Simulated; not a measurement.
**Run report: Ga8N8F, geometry relaxation (part 1 of 3)**

Ga8N8F (slab, 17 atoms in the cell), computed with DFT PBE, scalar-relativistic, plane waves, PAW, PAW set soft_1, spin-polarised.

The structure derives from an entry of the Crystallography Open Database. The input holds or restrains some coordinates. Forces given for the steps count only the free coordinates. Figures and captions count atoms from 1; the log counts them from 0 in places.

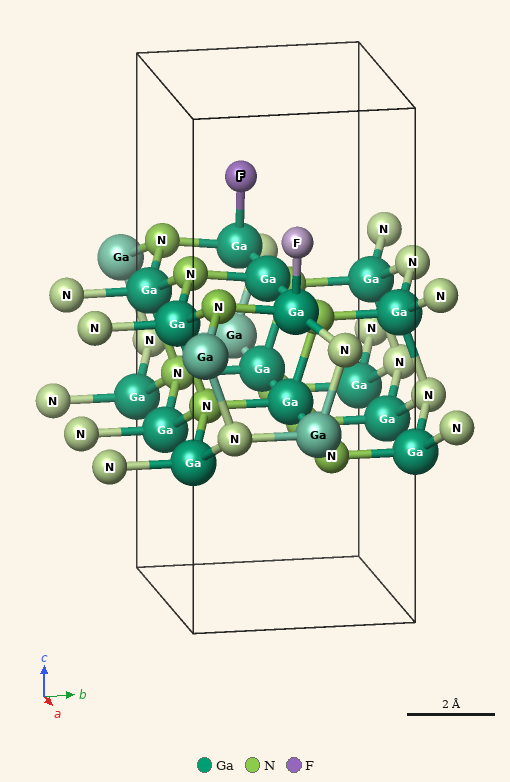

Fig. 1: The structure as given in the input (ball-and-stick view of the cell of the calculation, with the vacuum cut short, seen slightly off an axis; neighbours outside the cell are drawn fainter). An atom can appear more than once, as a periodic image.

## The input
```yaml
crystal:
  lattice:
    - [6.4373054365, 0.0, 0.0]
    - [0.0, 5.2434880756, 0.0]
    - [0.0, 0.0, 19.1910778342]
  atoms:
    - { symbol: Ga, position: [0.0, 0.0008659247, 0.20843019] }
    - { symbol: Ga, position: [0.5, 0.0008659247, 0.20843019] }
    - { symbol: "N", position: [0.0, 0.6241340753, 0.20843019] }
    - { symbol: "N", position: [0.5, 0.6241340753, 0.20843019] }
    - { symbol: Ga, position: [0.25, 0.5008659247, 0.2568456576] }
    - { symbol: Ga, position: [0.75, 0.5008659247, 0.2568456576] }
    - { symbol: "N", position: [0.25, 0.1241340753, 0.2568456576] }
    - { symbol: "N", position: [0.75, 0.1241340753, 0.2568456576] }
    - { symbol: Ga, position: [0.25, 0.9918618147, 0.3610150164] }
    - { symbol: Ga, position: [0.75, 0.9918618147, 0.3610150164] }
    - { symbol: "N", position: [0.25, 0.6214454682, 0.3602829983] }
    - { symbol: "N", position: [0.75, 0.6214454682, 0.3602829983] }
    - { symbol: Ga, position: [0.0, 0.462316421, 0.389709082] }
    - { symbol: Ga, position: [0.5, 0.462316421, 0.389709082] }
    - { symbol: "N", position: [0.0, 0.1155219638, 0.4007632036] }
    - { symbol: "N", position: [0.5, 0.1155219638, 0.4007632036] }
    - { symbol: F, position: [0.0833333333, 0.4488552972, 0.4826701965], spin: 1.0 }
basis:
  ecutwfc: 420
kpoints:
  mp_grid: { grid: [4, 5, 1] }
hamiltonian:
  xc: pbe
  pseudopotentials: { kind: paw, paw: { folder: soft_1 } }
scf:
  occupations: { method: gaussian, width: 0.05 }
output:
  forces: true
  eigenvalues: true
  populations: true
  write_density: true
  write_potential: true
  elf: true
  volumetric_format: npy
magnetization:
  spin_polarized: true
relax:
  adjacent_minimum: "off"
  f_tol: 0.025
  max_steps: 16
  constraints:
    - { sites: [0, 1, 2, 3, 4, 5, 6, 7, 8, 9, 10, 11, 12, 13, 14, 15] }
    - { sites: [16], fix: xy }
efield:
  axis: 3
  dipole_correction: true
  ramp_width: 0.04
```

Machine: 4 threads of Intel Xeon @ 2.50GHz (Skylake/Cascade Lake), 16 GiB of memory available, shared host.

Launch command:
```bash
dft run input.yaml --threads 4 --pin off --max-ram 12288MiB --backend cpu --events-out ev --progress --plain --runs-dir out
```

## Output
```
Engine: dft, x86_64-unknown-linux-gnu
Pseudopotentials: kind: paw
Pseudopotential: Ga, paw, valence charge 13, recommended cutoff 420 eV (normal), [file]
Pseudopotential: N, paw, valence charge 5, recommended cutoff 420 eV (normal), [file]
Pseudopotential: F, paw, valence charge 7, recommended cutoff 420 eV (normal), [file]
Functional definition: PBE
  parameter kappa = 0.804
  parameter beta = 0.06672455060314922
  exchange = pbe_x(kappa = kappa, mu = beta*pi^2/3)
  correlation = pbe_c(beta = beta)
Crystal: 17 atoms, lattice volume = 647.774 Å³
Basis set: ecut = 420 eV, 12697 PW (Γ), exchange–correlation on 90×72×270 points (8 copies of the dense FFT grid, shifted against one another)
Bands: 93, of which v1, the nominal top of the filled ones, is band 76 counted from 1 (75 counted from 0)
Symmetry: 1 space group operations
k-points: 11 of 20 (time reversal used)
Non-local potential: Ga, projectors of the file, l = 0: 2, l = 1: 2, l = 2: 3, l = 3: 1
Non-local potential: N, projectors of the file, l = 0: 2, l = 1: 2, l = 2: 1
Non-local potential: F, projectors of the file, l = 0: 2, l = 1: 2, l = 2: 1
PAW form: soft (Blöchl's): semilocal exchange-correlation on the pseudo side does not see the compensation charge
PAW one-centre angular grid: Ga, 590 points (default); XC on 64 Gauss nodes
PAW one-centre angular grid: N, 110 points (default); XC on 64 Gauss nodes
PAW one-centre angular grid: F, 110 points (default); XC on 64 Gauss nodes
Initial density: superposition of atomic densities (neutral atoms: chi_scale 0, normalization atom)
Starting moments: Σ|m| = 1 μB on 1 of 17 sites
Initial wavefunctions: pseudopotential atomic-orbital guess
Functional: x = pbe(κ = 0.804, μ = 0.2195149727645171), c = pbe(β = 0.06672455060314922)
SCF iter   1: F=—  HF=-34160.580715 eV  |F-HF|=—  |Δ(HF+E_count)|=         —  Δρ=4.90e-2 (↑4.37e-2 ↓4.90e-2)  dr2=6.87e1  dr2_m=1.08e0  M=0.192 μB ∫|m|=0.314 μB  β_m=0.30  ethr=3.10e-3  p=-0.000 e·Å  D=-9.03e-7 V/Å  ΔV_dip=0.00 eV  dr2_dipole=3.14e0  V_vac-E_F(+/−)=10.27/10.27 eV  ⟨swp⟩=6.7  Hψ=8287  notcnv=0  defer=111
efield: sawtooth ramp at fractional position 0.8256 (placed from the atoms, in the widest stretch of the axis that holds none; the zero of the levels goes with the place), width 0.0400; the density the first Hamiltonian is built on has a dipole p = -0.000 e·Å; the dipole correction subtracts the counter field D = -9.03e-7 V/Å, which shifts the + side's vacuum level by +0.00 eV against the − side's; the planar-averaged density in the ramp window peaks in size at 5.3e-6 e/Å³
preconditioner: auto → LDOS  [metal: Δε(μ)=0.003 eV  Ē_g=15.245 eV  σ=0.050 eV  W_gap=0.04  n_scr=102 (ndim 8)  ℏωp=17.9 eV  f_vac=0.618  D(μ)=24.33/eV (n_scr^D=194)]
spin=Collinear: LDOS preconditioning applied to the charge; magnetization (m = ρ↑ − ρ↓) channel mixes plain (no charge-response kernel on spin).
SCF iter   2: F=—  HF=-34149.876992 eV  |F-HF|=—  |Δ(HF+E_count)|=    1.07e1  Δρ=3.09e-2 (↑2.85e-2 ↓3.09e-2)  dr2=3.01e1  dr2_m=5.62e-1  M=0.372 μB ∫|m|=0.466 μB  β_m=0.30  ethr=3.10e-3  p=-0.079 e·Å  D=-2.20e-2 V/Å  ΔV_dip=0.42 eV  dr2_dipole=2.27e0  V_vac-E_F(+/−)=9.14/8.72 eV  ⟨swp⟩=3.0  Hψ=4250  notcnv=0  defer=250  κ⁻¹=1.0e0(r=1)
SCF iter   3: F=—  HF=-34143.245315 eV  |F-HF|=—  |Δ(HF+E_count)|=    6.63e0  Δρ=1.65e-2 (↑1.65e-2 ↓1.47e-2)  dr2=4.66e0  dr2_m=2.42e-1  M=0.593 μB ∫|m|=0.663 μB  β_m=0.30  ethr=3.10e-3  p=-0.271 e·Å  D=-7.56e-2 V/Å  ΔV_dip=1.45 eV  dr2_dipole=4.31e-1  V_vac-E_F(+/−)=7.65/6.19 eV  ⟨swp⟩=4.6  Hψ=4208  notcnv=0  defer=256  κ⁻¹=1.7e-2(r=2)
SCF iter   4: F=—  HF=-34143.095572 eV  |F-HF|=—  |Δ(HF+E_count)|=   1.50e-1  Δρ=1.13e-2 (↑1.13e-2 ↓1.00e-2)  dr2=1.72e0  dr2_m=1.65e-1  M=0.915 μB ∫|m|=0.965 μB  β_m=0.30  ethr=3.09e-3  p=-0.357 e·Å  D=-9.98e-2 V/Å  ΔV_dip=1.92 eV  dr2_dipole=4.15e-2  V_vac-E_F(+/−)=7.68/5.77 eV  ⟨swp⟩=2.4  Hψ=2440  notcnv=0  defer=248  κ⁻¹=6.2e-3(r=3)
SCF iter   5: F=—  HF=-34143.058992 eV  |F-HF|=—  |Δ(HF+E_count)|=   3.66e-2  Δρ=8.66e-3 (↑8.08e-3 ↓8.66e-3)  dr2=8.66e-1  dr2_m=1.26e-1  M=0.986 μB ∫|m|=1.045 μB  β_m=0.30  ethr=1.14e-3  p=-0.433 e·Å  D=-1.21e-1 V/Å  ΔV_dip=2.32 eV  dr2_dipole=2.38e-3  V_vac-E_F(+/−)=7.63/5.31 eV  ⟨swp⟩=2.7  Hψ=2168  notcnv=0  defer=246  κ⁻¹=4.0e-3(r=4)
SCF iter   6: F=—  HF=-34143.202193 eV  |F-HF|=—  |Δ(HF+E_count)|=   1.43e-1  Δρ=4.48e-3 (↑4.34e-3 ↓4.48e-3)  dr2=1.37e-1  dr2_m=7.12e-2  M=0.980 μB ∫|m|=1.049 μB  β_m=0.30  ethr=5.74e-4  p=-0.480 e·Å  D=-1.34e-1 V/Å  ΔV_dip=2.58 eV  dr2_dipole=5.93e-3  V_vac-E_F(+/−)=7.70/5.12 eV  ⟨swp⟩=3.0  Hψ=2600  notcnv=0  defer=244  κ⁻¹=4.7e-4(r=5)
SCF iter   7: F=—  HF=-34143.259307 eV  |F-HF|=—  |Δ(HF+E_count)|=   5.71e-2  Δρ=3.10e-3 (↑2.87e-3 ↓3.10e-3)  dr2=3.31e-2  dr2_m=4.44e-2  M=0.986 μB ∫|m|=1.066 μB  β_m=1.20  ethr=9.04e-5  p=-0.482 e·Å  D=-1.35e-1 V/Å  ΔV_dip=2.59 eV  dr2_dipole=9.46e-4  V_vac-E_F(+/−)=7.68/5.09 eV  ⟨swp⟩=2.5  Hψ=2987  notcnv=0  defer=244
Mixer restart at iter 7: flushing history
spin-set hold released at iteration 7 (site moments contracting): the magnetisation degrees of freedom join the quasi-Newton model from the next iteration; the mixer history was flushed
SCF iter   8: F=—  HF=-34143.299707 eV  |F-HF|=—  |Δ(HF+E_count)|=   4.04e-2  Δρ=3.18e-3 (↑9.21e-4 ↓3.18e-3)  dr2=1.73e-1  dr2_m=1.18e-2  M=1.000 μB ∫|m|=1.126 μB  β_m=0.40  ethr=2.19e-5  p=-0.483 e·Å  D=-1.35e-1 V/Å  ΔV_dip=2.59 eV  dr2_dipole=1.50e-2  V_vac-E_F(+/−)=7.62/5.03 eV  ⟨swp⟩=2.0  Hψ=3745  notcnv=0  defer=246  recentre
density mixer auto → msr1: a metal under ldos (density of states about μ 0.65 of a free-electron gas's, 102 screened modes)
SCF iter   9: F=—  HF=-34143.282343 eV  |F-HF|=—  |Δ(HF+E_count)|=   1.74e-2  Δρ=2.85e-3 (↑1.93e-3 ↓2.85e-3)  dr2=4.68e-2  dr2_m=2.84e-2  M=0.997 μB ∫|m|=1.089 μB  β_m=0.70  ethr=2.19e-5  p=-0.484 e·Å  D=-1.35e-1 V/Å  ΔV_dip=2.59 eV  dr2_dipole=3.27e-3  V_vac-E_F(+/−)=7.66/5.07 eV  ⟨swp⟩=2.0  Hψ=3496  notcnv=0  defer=246
SCF iter  10: F=—  HF=-34143.303315 eV  |F-HF|=—  |Δ(HF+E_count)|=   2.10e-2  Δρ=2.07e-3 (↑6.85e-4 ↓2.07e-3)  dr2=4.28e-2  dr2_m=9.86e-3  M=0.999 μB ∫|m|=1.113 μB  β_m=0.85  ethr=2.19e-5  p=-0.492 e·Å  D=-1.37e-1 V/Å  ΔV_dip=2.64 eV  dr2_dipole=5.86e-3  V_vac-E_F(+/−)=7.62/4.98 eV  ⟨swp⟩=2.0  Hψ=3507  notcnv=0  defer=246
SCF iter  11: F=—  HF=-34143.306650 eV  |F-HF|=—  |Δ(HF+E_count)|=   3.34e-3  Δρ=9.03e-4 (↑4.89e-4 ↓9.03e-4)  dr2=1.57e-2  dr2_m=9.24e-4  M=0.999 μB ∫|m|=1.127 μB  β_m=0.81  ethr=2.19e-5  p=-0.469 e·Å  D=-1.31e-1 V/Å  ΔV_dip=2.52 eV  dr2_dipole=1.41e-5  V_vac-E_F(+/−)=7.59/5.07 eV  ⟨swp⟩=2.5  Hψ=3202  notcnv=0  defer=246
SCF iter  12: F=—  HF=-34143.305633 eV  |F-HF|=—  |Δ(HF+E_count)|=   1.02e-3  Δρ=3.02e-4 (↑2.29e-4 ↓3.02e-4)  dr2=2.69e-3  dr2_m=4.05e-5  M=0.998 μB ∫|m|=1.134 μB  β_m=0.74  ethr=1.04e-5  p=-0.481 e·Å  D=-1.34e-1 V/Å  ΔV_dip=2.58 eV  dr2_dipole=1.44e-4  V_vac-E_F(+/−)=7.59/5.01 eV  ⟨swp⟩=2.0  Hψ=2657  notcnv=0  defer=246
SCF iter  13: F=—  HF=-34143.305707 eV  |F-HF|=—  |Δ(HF+E_count)|=   7.47e-5  Δρ=1.19e-4 (↑1.19e-4 ↓9.72e-5)  dr2=2.77e-4  dr2_m=2.14e-5  M=0.998 μB ∫|m|=1.137 μB  β_m=0.74  ethr=1.78e-6  p=-0.478 e·Å  D=-1.33e-1 V/Å  ΔV_dip=2.56 eV  dr2_dipole=2.64e-5  V_vac-E_F(+/−)=7.60/5.03 eV  ⟨swp⟩=2.0  Hψ=2942  notcnv=0  defer=246
SCF iter  14: F=—  HF=-34143.305860 eV  |F-HF|=—  |Δ(HF+E_count)|=   1.52e-4  Δρ=5.38e-5 (↑5.32e-5 ↓5.38e-5)  dr2=4.98e-5  dr2_m=9.79e-6  M=0.998 μB ∫|m|=1.139 μB  β_m=0.72  ethr=1.84e-7  p=-0.479 e·Å  D=-1.34e-1 V/Å  ΔV_dip=2.57 eV  dr2_dipole=9.90e-6  V_vac-E_F(+/−)=7.60/5.03 eV  ⟨swp⟩=2.0  Hψ=3458  notcnv=0  defer=246
SCF iter  15: F=—  HF=-34143.305911 eV  |F-HF|=—  |Δ(HF+E_count)|=   5.12e-5  Δρ=3.02e-5 (↑2.33e-5 ↓3.02e-5)  dr2=4.94e-6  dr2_m=2.99e-6  M=0.998 μB ∫|m|=1.141 μB  β_m=0.69  ethr=1.03e-8  p=-0.480 e·Å  D=-1.34e-1 V/Å  ΔV_dip=2.57 eV  dr2_dipole=2.75e-7  V_vac-E_F(+/−)=7.60/5.03 eV  ⟨swp⟩=25.2  Hψ=24163  notcnv=0
SCF iter  16: F=—  HF=-34143.305922 eV  |F-HF|=—  |Δ(HF+E_count)|=   1.12e-5  Δρ=1.83e-5 (↑8.00e-6 ↓1.83e-5)  dr2=2.44e-6  dr2_m=8.37e-7  M=0.998 μB ∫|m|=1.141 μB  β_m=0.81  ethr=3.27e-9  p=-0.480 e·Å  D=-1.34e-1 V/Å  ΔV_dip=2.57 eV  dr2_dipole=9.46e-8  V_vac-E_F(+/−)=7.60/5.03 eV  ⟨swp⟩=16.6  Hψ=21283  notcnv=0
SCF iter  17: F=-34143.305925 eV  HF=-34143.305924 eV  |F-HF|=3.02e-7  |Δ(HF+E_count)|=   2.08e-6  Δρ=7.51e-6 (↑4.04e-6 ↓7.51e-6)  dr2=7.75e-7  dr2_m=9.17e-8  M=0.998 μB ∫|m|=1.141 μB  ethr=1.61e-9  p=-0.480 e·Å  D=-1.34e-1 V/Å  ΔV_dip=2.57 eV  dr2_dipole=5.04e-9  V_vac-E_F(+/−)=7.60/5.03 eV  ⟨swp⟩=15.1  Hψ=18238  notcnv=0
SCF 1 converged in 17 iterations: F = -34143.305925 eV  dr2 = 7.75e-7
  greatest PAW one-centre occupation: 0.996 electrons in one spin orbital (limit 2), on the Ga atom at site 12 (counted from 0), in its partial waves of l = 2
relax step   1: F+E_penalty+E_count = -34143.30592470 eV  Δ(F+E_penalty+E_count) = +0.000e0 eV  max|allowed force component| = 3.389e-1 eV/Å  Δτ_max = 0.0000 Å  (17 SCF iters, dr2 threshold 1.56e-5 eV, accepted)
Initial density: handed on by an earlier stage of this run
Starting moments: Σ|m| = 1 μB on 1 of 17 sites; this step starts from the density that it was given
Initial wavefunctions: those handed on with the density
iter 1 solved again at ethr=2.63e-7 eV; its pass at ethr=3.10e-3 eV (dr2=3.98e-4 eV) is discarded
SCF iter   1: F=—  HF=-34143.308480 eV  |F-HF|=—  |Δ(HF+E_count)|=         —  Δρ=4.09e-4 (↑2.56e-4 ↓4.09e-4)  dr2=3.57e-4  dr2_m=4.96e-4  M=0.998 μB ∫|m|=1.142 μB  β_m=1.20  ethr=2.63e-7  p=-0.480 e·Å  D=-1.34e-1 V/Å  ΔV_dip=2.57 eV  dr2_dipole=5.74e-6  V_vac-E_F(+/−)=7.60/5.03 eV  ⟨swp⟩=2.0  Hψ=5926  notcnv=0  defer=81
efield: sawtooth ramp at fractional position 0.8256 (handed on by an earlier solve), width 0.0400; the density the first Hamiltonian is built on has a dipole p = -0.480 e·Å; the dipole correction subtracts the counter field D = -1.34e-1 V/Å, which shifts the + side's vacuum level by +2.57 eV against the − side's; the planar-averaged density in the ramp window peaks in size at 5.5e-6 e/Å³
preconditioner: auto → LDOS  [metal: Δε(μ)=0.018 eV  Ē_g=15.199 eV  σ=0.050 eV  W_gap=0.19  n_scr=102 (ndim 8)  ℏωp=17.9 eV  f_vac=0.639  D(μ)=2.65/eV (n_scr^D=4)]
spin=Collinear: LDOS preconditioning applied to the charge; magnetization (m = ρ↑ − ρ↓) channel mixes plain (no charge-response kernel on spin).
SCF iter   2: F=—  HF=-34143.308699 eV  |F-HF|=—  |Δ(HF+E_count)|=   2.19e-4  Δρ=1.28e-4 (↑1.28e-4 ↓1.16e-4)  dr2=1.36e-4  dr2_m=4.45e-6  M=0.998 μB ∫|m|=1.141 μB  β_m=0.30  ethr=2.36e-7  p=-0.482 e·Å  D=-1.35e-1 V/Å  ΔV_dip=2.58 eV  dr2_dipole=1.36e-6  V_vac-E_F(+/−)=7.61/5.03 eV  ⟨swp⟩=2.0  Hψ=3401  notcnv=0  defer=81
density mixer auto → msr1: a metal under ldos (density of states about μ 0.68 of a free-electron gas's, 102 screened modes)
SCF iter   3: F=—  HF=-34143.308673 eV  |F-HF|=—  |Δ(HF+E_count)|=   2.58e-5  Δρ=8.68e-5 (↑8.68e-5 ↓7.57e-5)  dr2=5.05e-5  dr2_m=4.53e-6  M=0.998 μB ∫|m|=1.141 μB  β_m=0.54  ethr=9.03e-8  p=-0.483 e·Å  D=-1.35e-1 V/Å  ΔV_dip=2.59 eV  dr2_dipole=3.33e-7  V_vac-E_F(+/−)=7.62/5.03 eV  ⟨swp⟩=2.0  Hψ=3370  notcnv=0  defer=81
SCF iter   4: F=-34143.308680 eV  HF=-34143.308673 eV  |F-HF|=6.16e-6  |Δ(HF+E_count)|=   5.25e-7  Δρ=1.64e-5 (↑1.46e-5 ↓1.64e-5)  dr2=2.65e-6  dr2_m=6.00e-8  M=0.998 μB ∫|m|=1.141 μB  ethr=4.75e-9  p=-0.484 e·Å  D=-1.35e-1 V/Å  ΔV_dip=2.59 eV  dr2_dipole=2.10e-9  V_vac-E_F(+/−)=7.62/5.03 eV  ⟨swp⟩=16.5  Hψ=19112  notcnv=0
SCF 2 converged in 4 iterations: F = -34143.308680 eV  dr2 = 2.65e-6
relax step   2: F+E_penalty+E_count = -34143.30867953 eV  Δ(F+E_penalty+E_count) = -2.755e-3 eV  max|allowed force component| = 1.931e-1 eV/Å  Δτ_max = 0.0104 Å  (4 SCF iters, dr2 threshold 7.18e-6 eV, accepted)
```

The PBE relaxation behind this (17 atoms in its input) took 4 min of wall time on 4 threads of Intel Xeon Platinum 8259CL (Skylake/Cascade Lake). The machine was shared, so the time is rough. The program was a development build.
